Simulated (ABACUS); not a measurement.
# Band-structure run of FeO (part 1 of 2)

The run: band-structure run of FeO (Fm-3m, 2 atoms in the cell). Method and program: Kohn-Sham DFT of a periodic cell, LDA-PW92, GBRV ultrasoft 1.5 LDA, spin-polarised (ABACUS 3.10.1).

The structure derives from an entry of the Crystallography Open Database. It belongs to a series of runs on one base structure; here: bands on the converged density.

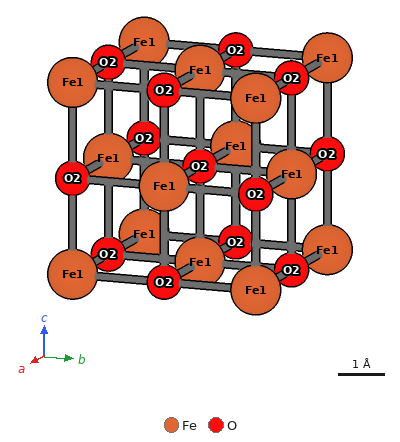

*The structure (ball-and-stick view of the cell 4 times as large as that of the calculation, set on its symmetry axes, seen slightly off an axis; atoms are numbered from 1 in the order of the input).*

## Input
```
INPUT_PARAMETERS
suffix              FeO
calculation         nscf
basis_type          pw
pseudo_dir          ./
symmetry            -1
dft_functional      LDA_X+LDA_C_PW
ecutwfc             40.0
pseudo_rcut         10
nspin               2
nbands              23
ks_solver           dav
smearing_method     fd
smearing_sigma      0.00367493
scf_thr             1e-08
scf_nmax            100
mixing_type         broyden
mixing_beta         0.4
ecutrho             320.0
init_chg            file
pw_diag_thr         1e-07
out_band            1
kpar                4
```

## File STRU
```
ATOMIC_SPECIES
Fe 55.8450 fe_lda_v1.5.uspp.F.UPF
O 15.9990 o_lda_v1.2.uspp.F.UPF

LATTICE_CONSTANT
1.8897261246

LATTICE_VECTORS
0.0000000000 2.1554000000 2.1554000000
2.1554000000 0.0000000000 2.1554000000
2.1554000000 2.1554000000 0.0000000000

ATOMIC_POSITIONS
Direct

Fe
0.0
1
0.0000000000 0.0000000000 0.0000000000 1 1 1 mag 3

O
0.0
1
0.5000000000 0.5000000000 0.5000000000 1 1 1 mag 0
```

## File KPT
```
K_POINTS
12
Line
0.00000000 0.00000000 0.00000000 10 // G
0.50000000 0.00000000 0.50000000 10 // X
0.50000000 0.25000000 0.75000000 10 // W
0.37500000 0.37500000 0.75000000 10 // K
0.00000000 0.00000000 0.00000000 10 // G
0.50000000 0.50000000 0.50000000 10 // L
0.62500000 0.25000000 0.62500000 10 // U
0.50000000 0.25000000 0.75000000 10 // W
0.50000000 0.50000000 0.50000000 10 // L
0.37500000 0.37500000 0.75000000 1 // K
0.62500000 0.25000000 0.62500000 10 // U
0.50000000 0.00000000 0.50000000 1 // X
```

Command:
```bash
OMP_NUM_THREADS=1 mpirun -np 4 abacus > log
```

## Log
```
ABACUS v3.10.1

               Atomic-orbital Based Ab-initio Computation at UStc

 ------------------------------------------------------------------------------------

 READING GENERAL INFORMATION
                           global_out_dir = OUT.FeO/
                           global_in_card = INPUT
                               pseudo_dir = ./
                              orbital_dir =
                                    DSIZE = 4
                                    GSIZE = 1

 READING UNITCELL INFORMATION
                                    ntype = 2
                  lattice constant (Bohr) = 1.88973
              lattice constant (Angstrom) = 1

 READING ATOM TYPE 1
                               atom label = Fe
                      L=0, number of zeta = 1
                      L=1, number of zeta = 1
                      L=2, number of zeta = 1
             number of atom for this type = 1
               magnetization of element 1 = 3

 READING ATOM TYPE 2
                               atom label = O
                      L=0, number of zeta = 1
                      L=1, number of zeta = 1
                      L=2, number of zeta = 1
             number of atom for this type = 1
               magnetization of element 2 = 0

                        TOTAL ATOM NUMBER = 2
DIRECT COORDINATES
    atom                   x                   y                   z     mag                  vx                  vy                  vz
taud_Fe1            0.0000000000        0.0000000000        0.0000000000  3.0000        0.0000000000        0.0000000000        0.0000000000
taud_O1            0.5000000000        0.5000000000        0.5000000000  0.0000        0.0000000000        0.0000000000        0.0000000000

                          Volume (Bohr^3) = 135.148
                             Volume (A^3) = 20.0269

 Lattice vectors: (Cartesian coordinate: in unit of a_0)
                   +0             +2.1554             +2.1554
              +2.1554                  +0             +2.1554
              +2.1554             +2.1554                  +0
 Reciprocal vectors: (Cartesian coordinate: in unit of 2 pi/a_0)
            -0.231976           +0.231976           +0.231976
            +0.231976           -0.231976           +0.231976
            +0.231976           +0.231976           -0.231976
 The esolver type has been set to : ksdft_pw

                PAO radial cut off (Bohr) = 10

 Read in pseudopotential file is fe_lda_v1.5.uspp.F.UPF
                     pseudopotential type = US
          exchange-correlation functional = PZ
                 nonlocal core correction = 1
                        valence electrons = 16
                                     lmax = 2
                           number of zeta = 5
                     number of projectors = 6
                           L of projector = 0
                           L of projector = 0
                           L of projector = 1
                           L of projector = 1
                           L of projector = 2
                           L of projector = 2
 XC functional updated to : LDA_X+LDA_C_PW
          exchange-correlation functional = LDA_X+LDA_C_PW
                PAO radial cut off (Bohr) = 10

 Read in pseudopotential file is o_lda_v1.2.uspp.F.UPF
                     pseudopotential type = US
          exchange-correlation functional = PZ
                 nonlocal core correction = 1
                        valence electrons = 6
                                     lmax = 2
                           number of zeta = 2
                     number of projectors = 5
                           L of projector = 0
                           L of projector = 0
                           L of projector = 1
                           L of projector = 1
                           L of projector = 2
 XC functional updated to : LDA_X+LDA_C_PW
          exchange-correlation functional = LDA_X+LDA_C_PW
     initial pseudo atomic orbital number = 17
 The readin total magnetization is 3

 SETUP THE ELECTRONS NUMBER
            electron number of element Fe = 16
      total electron number of element Fe = 16
             electron number of element O = 6
       total electron number of element O = 6
            AUTOSET number of electrons:  = 22
                           occupied bands = 11
                                   NBANDS = 23
                                   NLOCAL = 18

%%%%%%%%%%%%%%%%%%%%%%%%%%%%%%%%%%%%%%%%%%%%%%%%%%%%%%%%%%%%%%%%%%%%%%%%%%%%%%%%%%%%%%%%%%%%%%%%%%%%%%%%%%
 Warning: the number of valence electrons in pseudopotential > 8 for Fe: [Ar] 3d6 4s2
 Pseudopotentials with additional electrons can yield (more) accurate outcomes, but may be less efficient.
 If you're confident that your chosen pseudopotential is appropriate, you can safely ignore this warning.
%%%%%%%%%%%%%%%%%%%%%%%%%%%%%%%%%%%%%%%%%%%%%%%%%%%%%%%%%%%%%%%%%%%%%%%%%%%%%%%%%%%%%%%%%%%%%%%%%%%%%%%%%%

 SETUP THE PLANE WAVE BASIS
 energy cutoff for charge/potential (unit:Ry) = 160
            fft grid for charge/potential = [ 24, 24, 24 ]
                        fft grid division = [ 1, 1, 1 ]
        big fft grid for charge/potential = [ 36, 36, 36 ]
                                     nbxx = 46656
                                     nrxx = 13824

 SETUP PLANE WAVES FOR CHARGE/POTENTIAL
                    number of plane waves = 4645
                         number of sticks = 367

 PARALLEL PW FOR CHARGE/POTENTIAL
     PROC   COLUMNS(POT)             PW
        1            367           4645
 --------------- sum -------------------
        1            367           4645
                            number of |g| = 92
                                  max |g| = 14.4218
                                  min |g| = 0

 energy cutoff for dense charge/potential (unit:Ry) = 320
      fft grid for dense charge/potential = [ 36, 36, 36 ]
                                     nrxx = 46656

 SETUP PLANE WAVES FOR dense CHARGE/POTENTIAL
                    number of plane waves = 13107
                         number of sticks = 745

 PARALLEL PW FOR dense CHARGE/POTENTIAL
     PROC   COLUMNS(POT)             PW
        1            745          13107
 --------------- sum -------------------
        1            745          13107
                            number of |g| = 181
                                  max |g| = 28.8436
                                  min |g| = 0

----------- Double Check Mixing Parameters Begin ------------
mixing_type: broyden
mixing_beta: 0.4
mixing_gg0: 1
mixing_gg0_min: 0.1
mixing_beta_mag: 1.6
mixing_gg0_mag: 0
mixing_ndim: 8
----------- Double Check Mixing Parameters End ------------

 SETUP K-POINTS
                                    nspin = 2
                                   nkstot = 102
K-POINTS DIRECT COORDINATES
 KPOINTS    DIRECT_X    DIRECT_Y    DIRECT_Z  WEIGHT
       1  0.00000000  0.00000000  0.00000000  1.0000
       2  0.05000000  0.00000000  0.05000000  1.0000
       3  0.10000000  0.00000000  0.10000000  1.0000
       4  0.15000000  0.00000000  0.15000000  1.0000
       5  0.20000000  0.00000000  0.20000000  1.0000
       6  0.25000000  0.00000000  0.25000000  1.0000
       7  0.30000000  0.00000000  0.30000000  1.0000
       8  0.35000000  0.00000000  0.35000000  1.0000
       9  0.40000000  0.00000000  0.40000000  1.0000
      10  0.45000000  0.00000000  0.45000000  1.0000
      11  0.50000000  0.00000000  0.50000000  1.0000
      12  0.50000000  0.02500000  0.52500000  1.0000
      13  0.50000000  0.05000000  0.55000000  1.0000
      14  0.50000000  0.07500000  0.57500000  1.0000
      15  0.50000000  0.10000000  0.60000000  1.0000
      16  0.50000000  0.12500000  0.62500000  1.0000
      17  0.50000000  0.15000000  0.65000000  1.0000
      18  0.50000000  0.17500000  0.67500000  1.0000
      19  0.50000000  0.20000000  0.70000000  1.0000
      20  0.50000000  0.22500000  0.72500000  1.0000
      21  0.50000000  0.25000000  0.75000000  1.0000
      22  0.48750000  0.26250000  0.75000000  1.0000
      23  0.47500000  0.27500000  0.75000000  1.0000
      24  0.46250000  0.28750000  0.75000000  1.0000
      25  0.45000000  0.30000000  0.75000000  1.0000
      26  0.43750000  0.31250000  0.75000000  1.0000
      27  0.42500000  0.32500000  0.75000000  1.0000
      28  0.41250000  0.33750000  0.75000000  1.0000
      29  0.40000000  0.35000000  0.75000000  1.0000
      30  0.38750000  0.36250000  0.75000000  1.0000
[... 72 further k points ...]

           k-point number in this process = 26
       minimum distributed K point number = 25
                             nks(nspin=2) = 52
                          nkstot(nspin=2) = 204

[... K-POINTS CARTESIAN COORDINATES: 52 rows ...]

[... K-POINTS DIRECT COORDINATES: 52 rows ...]

 SETUP PLANE WAVES FOR WAVE FUNCTIONS
     energy cutoff for wavefunc (unit:Ry) = 40
              fft grid for wave functions = [ 24, 24, 24 ]
                    number of plane waves = 869
                         number of sticks = 121

 PARALLEL PW FOR WAVE FUNCTIONS
     PROC   COLUMNS(POT)             PW
        1            121            869
 --------------- sum -------------------
        1            121            869

 SETUP NONLOCAL PSEUDOPOTENTIALS IN PLANE WAVE BASIS
 Fe non-local projectors:
 projector 1 L=0
 projector 2 L=0
 projector 3 L=1
 projector 4 L=1
 projector 5 L=2
 projector 6 L=2
 O non-local projectors:
 projector 1 L=0
 projector 2 L=0
 projector 3 L=1
 projector 4 L=1
 projector 5 L=2
      TOTAL NUMBER OF NONLOCAL PROJECTORS = 31

 Init Non-Local PseudoPotential table :
 Init Non-Local-Pseudopotential done.

                                     npwx = 588

 Make real space PAO into reciprocal space.
       max mesh points in Pseudopotential = 683
     dq(describe PAO in reciprocal space) = 0.01
                                    max q = 763

 number of pseudo atomic orbitals for Fe is 5
WARNING: norm of atomic wavefunction # 4 of atomic type Fe is 0.999999, renormalized
WARNING: norm of atomic wavefunction # 5 of atomic type Fe is 0.999939, renormalized

 number of pseudo atomic orbitals for O is 2

 -------------------------------------------
 NONSELF-CONSISTENT
 -------------------------------------------
                                 init_chg = file
 try to read charge from file
 Read in the charge density: OUT.FeO//FeO-CHARGE-DENSITY.restart
```

Cost: the ABACUS run behind this (2 atoms in its input, one SCF iteration) needed 4.1 s of wall time on 4 MPI ranks of Intel Xeon Platinum 8488C (Sapphire Rapids). The host was shared with other jobs.
